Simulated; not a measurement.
**GePH (singlet): one geometry, many settings at a displaced geometry (v2)**

Aim: run GePH (singlet) at one geometry under a spread of methods and options, and see what each costs and gives.

Computed with an electronic-structure code, Gaussian basis. Level: the settings change from run to run.

8 further runs of the same task are left out: 4 that didn't finish, 4 set aside as unsound or not needed.

**1. The geometry**

The geometry is a PBE0/def2-TZVP stationary point (not a proven minimum) with its atoms shifted at random (size 0.100 Å). No spin-orbit coupling is included. The filled d shell of Ge may be among the frozen orbitals whatever the setting's name suggests; the logs give the count.

3 atoms, charge 0, spin multiplicity 1.

Atoms are counted from 1 here; the program's logs count them from 0.

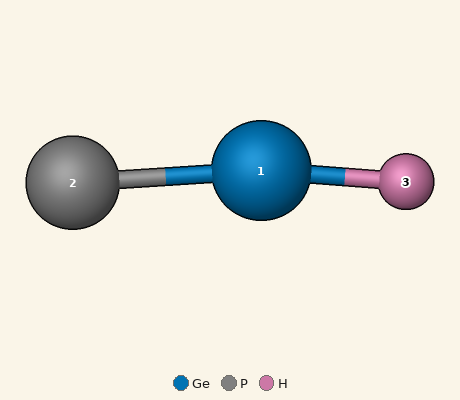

The structure; germanium blue, phosphorus grey, hydrogen pink; atoms are numbered from 1 in the order of the file.

**2. CCSDTQ/STO-3G**

in.yaml reads:

```yaml
crystal:
  periodic: [false, false, false]
  atoms:
    - {symbol: Ge, position_ang: [0.084376, 0.005225, 0.152798]}
    - {symbol: P, position_ang: [-0.080498, 0.013599, -1.830709]}
    - {symbol: H, position_ang: [-0.003878, -0.018825, 1.677911]}
basis:
  gaussian: {orbitals: STO-3G}
magnetization: {spin_polarized: false}
hamiltonian: {xc: {name: PBE}}
correlation: {method: ccsdtq, electrons: outside_noble_gas}
```

On the command line:

```
dft run in.yaml --threads 1 --pin off --events-out ev --progress --plain --max-ram 2393MiB
```

What it wrote, cut to the lines that bear on the results:

```text
Functional definition: PBE
  name "PBE"
  cite "Perdew, Burke & Ernzerhof, Phys. Rev. Lett. 77, 3865 (1996) doi:10.1103/PhysRevLett.77.3865"
  parent pbe
[...]
384 factors; integrals over basis functions are off by at most 3.5e-8 eV
[...]
mean field -65050.08446100 eV, -2390.5465114107 hartree, gradient 1.2e-6 eV, S^2 0.000000; 2 other end points of the search recorded, 0 dependent functions left out
19 core orbitals not correlated, not the lowest: weight in the atoms' cores, before any rotation towards them, 0.739 or more for the frozen orbitals, at most 0.129 for the correlated occupied ones
reference -65010.04627760 eV, -2389.0751353097 hartree; 5, 5 occupied and 4, 4 virtual orbitals, 384 factors
second order -3.66195296 eV of doubles, -0.10998693 eV of singles
cycle   1  -3.49014465 eV  change    2.8e-1 eV  update   1.1e-1
[...]
cycle  15  -4.05354707 eV  change    3.2e-7 eV  update   3.4e-7
Total energy: -65014.09982466 eV, -2389.2241004167 hartree
```

It took 4.3 s on 1 thread of AMD EPYC, shared host.

From the report: correlation -4.0535 eV; T1 0.015; largest double amplitude 0.22. The orbitals are Kohn-Sham ones, so correlation energy and T1 don't compare with those on Hartree-Fock orbitals.

**3. CCSD/def2-mTZVP**

in.yaml: that of step 2 with these lines changed.

```diff
@@ -7,5 +7,7 @@
 basis:
-  gaussian: {orbitals: STO-3G}
+  gaussian: {orbitals: def2-mTZVP}
 magnetization: {spin_polarized: false}
-hamiltonian: {xc: {name: PBE}}
-correlation: {method: ccsdtq, electrons: outside_noble_gas}
+hamiltonian: {xc: {name: PBE0}}
+correlation: {method: ccsd, electrons: valence}
+accuracy: high
+scf: {lower_state_search: light}
```

The command is unchanged.

What it wrote, cut to the lines that bear on the results:

```text
Functional definition: PBE0
  name "PBE0"
  cite "Adamo & Barone, J. Chem. Phys. 110, 6158 (1999) doi:10.1063/1.478522"
  cite "Perdew, Burke & Ernzerhof, Phys. Rev. Lett. 77, 3865 (1996) doi:10.1103/PhysRevLett.77.3865"
  parent pbe
[...]
981 factors; integrals over basis functions are off by at most 4.4e-9 eV
[...]
mean field -65810.84762414 eV, -2418.5040419923 hartree, gradient 8.3e-9 eV, S^2 0.000000; 0 other end points of the search recorded, 0 dependent functions left out
14 core orbitals not correlated: weight in the atoms' cores, before any rotation towards them, 1.000 or more for the frozen orbitals, at most 0.000 for the correlated occupied ones
reference -65758.88488881 eV, -2416.5944466907 hartree; 10, 10 occupied and 37, 37 virtual orbitals, 981 factors
second order -9.51231134 eV of doubles, -0.35240213 eV of singles
cycle   1  -8.91764485 eV  change    9.3e-1 eV  update   1.3e-1
[...]
cycle  22  -9.50537564 eV  change   6.0e-10 eV  update  9.6e-10
Total energy: -65768.39026445 eV, -2416.9437628025 hartree
```

Run time: 7 s. Hardware: 1 thread of AMD EPYC, shared host.

From the report: correlation -9.5054 eV; T1 0.010; largest double amplitude 0.12. The orbitals are Kohn-Sham ones, so correlation energy and T1 don't compare with those on Hartree-Fock orbitals.

**4. BCCD/def2-mTZVP**

in.yaml: that of step 3 with these lines changed.

```diff
@@ -9,5 +9,4 @@
 magnetization: {spin_polarized: false}
-hamiltonian: {xc: {name: PBE0}}
-correlation: {method: ccsd, electrons: valence}
-accuracy: high
+hamiltonian: {xc: {name: PBE}}
+correlation: {method: bccd, electrons: valence}
 scf: {lower_state_search: light}
```

Launched as before.

What it wrote, cut to the lines that bear on the results:

```text
Functional definition: PBE
  name "PBE"
  cite "Perdew, Burke & Ernzerhof, Phys. Rev. Lett. 77, 3865 (1996) doi:10.1103/PhysRevLett.77.3865"
  parent pbe
[...]
548 factors; integrals over basis functions are off by at most 9.2e-4 eV
[...]
mean field -65808.89590767 eV, -2418.4323177351 hartree, gradient 6.8e-6 eV, S^2 0.000000; 0 other end points of the search recorded, 0 dependent functions left out
14 core orbitals not correlated: weight in the atoms' cores, before any rotation towards them, 1.000 or more for the frozen orbitals, at most 0.000 for the correlated occupied ones
reference -65758.43563140 eV, -2416.5779367854 hartree; 10, 10 occupied and 37, 37 virtual orbitals, 548 factors
second order -9.77430402 eV of doubles, -0.66725553 eV of singles
cycle   1  -9.25622882 eV  change     1.2e0 eV  update   1.5e-1
[...]
cycle  11  -9.87228909 eV  change    2.6e-6 eV  update   5.7e-6
WARN: the results are in doubt because among natural orbitals full CI differs from the method by -0.082 eV
Total energy: -65768.30792049 eV, -2416.9407367177 hartree
In doubt: among natural orbitals full CI differs from the method by -0.082 eV
```

Run time: 2.5 s. Hardware: 1 thread of AMD EPYC, shared host.

From the report: correlation -9.8723 eV; largest double amplitude 0.13. Mind the lines of doubt at the end of the log.

**5. CCSD/6-31G***

in.yaml reads:

```yaml
crystal:
  periodic: [false, false, false]
  atoms:
    - {symbol: Ge, position_ang: [0.084376, 0.005225, 0.152798]}
    - {symbol: P, position_ang: [-0.080498, 0.013599, -1.830709]}
    - {symbol: H, position_ang: [-0.003878, -0.018825, 1.677911]}
basis:
  gaussian: {orbitals: "6-31G*"}
magnetization: {spin_polarized: true, initial_magnetization: 0}
hamiltonian: {xc: {name: PBE0}}
correlation: {method: ccsd, electrons: outside_noble_gas}
accuracy: high
```

Launched as before.

What it wrote, cut to the lines that bear on the results:

```text
Functional definition: PBE0
  name "PBE0"
  cite "Adamo & Barone, J. Chem. Phys. 110, 6158 (1999) doi:10.1063/1.478522"
  cite "Perdew, Burke & Ernzerhof, Phys. Rev. Lett. 77, 3865 (1996) doi:10.1103/PhysRevLett.77.3865"
  parent pbe
[...]
930 factors; integrals over basis functions are off by at most 4.8e-9 eV
[...]
mean field -65802.76427286 eV, -2418.2069843121 hartree, gradient 5.0e-9 eV, S^2 0.000000; 2 other end points of the search recorded, 0 dependent functions left out
19 core orbitals not correlated: weight in the atoms' cores, before any rotation towards them, 0.998 or more for the frozen orbitals, at most 0.001 for the correlated occupied ones
reference -65750.67921235 eV, -2416.2928936428 hartree; 5, 5 occupied and 32, 32 virtual orbitals, 930 factors
second order -5.70871233 eV of doubles, -0.18749914 eV of singles
cycle   1  -5.71522367 eV  change    1.7e-1 eV  update   1.2e-1
[...]
cycle  24  -6.09897446 eV  change   1.1e-10 eV  update  5.8e-10
Total energy: -65756.77818681 eV, -2416.5170268200 hartree
```

It took 12 s on 1 thread of AMD EPYC, shared host.

From the report: ⟨S²⟩ of the determinant 0.000 (pure singlet: 0.00); correlation -6.0990 eV; T1 0.013; largest double amplitude 0.12. The orbitals are Kohn-Sham ones, so correlation energy and T1 don't compare with those on Hartree-Fock orbitals.

**6. CCSD(T) on RHF/def2-mTZVP**

in.yaml reads:

```yaml
crystal:
  periodic: [false, false, false]
  atoms:
    - {symbol: Ge, position_ang: [0.084376, 0.005225, 0.152798]}
    - {symbol: P, position_ang: [-0.080498, 0.013599, -1.830709]}
    - {symbol: H, position_ang: [-0.003878, -0.018825, 1.677911]}
basis:
  gaussian: {orbitals: def2-mTZVP}
magnetization: {spin_polarized: false}
hamiltonian: {pseudopotentials: {relativity: scalar}}
correlation: {method: ccsd_t, electrons: all}
output: {forces: true}
```

The command is unchanged.

What it wrote, cut to the lines that bear on the results:

```text
Functional definition: HF
  name "HF"
  cite "Fock, Z. Phys. 61, 126 (1930) doi:10.1007/BF01340294"
  parent pbe
[...]
546 factors; integrals over basis functions are off by at most 9.2e-4 eV
[...]
mean field -66246.45547259 eV, -2434.5123351575 hartree, gradient 9.8e-7 eV, S^2 0.000000; 0 other end points of the search recorded, 0 dependent functions left out; unrestricted orbitals would lower it
reference -66246.45547259 eV, -2434.5123351575 hartree; 24, 24 occupied and 37, 37 virtual orbitals, 546 factors
second order -13.60012508 eV of doubles, -0.00000000 eV of singles
cycle   1  -12.57826537 eV  change     1.0e0 eV  update   1.3e-1
[...]
cycle  12  -13.30799383 eV  change    3.5e-6 eV  update   1.8e-6
perturbative correction -0.59180799 eV, -0.0217485426 hartree
[...]
Total energy: -66260.35527442 eV, -2435.0231434531 hartree
Relativity: scalar
Atom 0 at     0.084376     0.005225     0.152798 Å, force    -0.009735    -0.010884     0.914494 eV/Å
Atom 1 at    -0.080498     0.013599    -1.830709 Å, force    -0.039936     0.007419    -0.969195 eV/Å
Atom 2 at    -0.003878    -0.018825     1.677911 Å, force     0.049671     0.003465     0.054702 eV/Å
Dipole moment:     0.004150    -0.004123     0.404624 e Å
```

Wall time 46 s (1 thread of AMD EPYC, shared host); peak memory 0.37 GiB.

From the report: correlation -13.8998 eV; T1 0.013; largest double amplitude 0.12.

**7. The runs in one table**

 † marks a result that the program doubts.

```csv
level,correlated,functions,energy (eV),time
CCSDTQ/STO-3G (on PBE orbitals),outside noble gas,28,-65014.0998,4.3 s
CCSD/def2-mTZVP (on PBE0 orbitals),valence,61,-65768.3903,7 s
BCCD/def2-mTZVP (on PBE orbitals) †,valence,61,-65768.3079,2.5 s
CCSD/6-31G* (on PBE0 orbitals),outside noble gas,56,-65756.7782,12 s
CCSD(T) on RHF/def2-mTZVP (relativity set),all,61,-66260.3553,46 s
```

**8. Outcome**

| quantity | value |
| --- | --- |
| runs | 5 |
| quickest | BCCD/def2-mTZVP (on PBE orbitals) †, 2.5 s |
| slowest | CCSD(T) on RHF/def2-mTZVP (relativity set), 46 s |

Total energies in different bases, with other cores or another treatment of relativity can't be set against each other. CCSD(T) on RHF/def2-mTZVP (relativity set) took 18 times as long as BCCD/def2-mTZVP (on PBE orbitals) †; the jobs differ in more than the method.
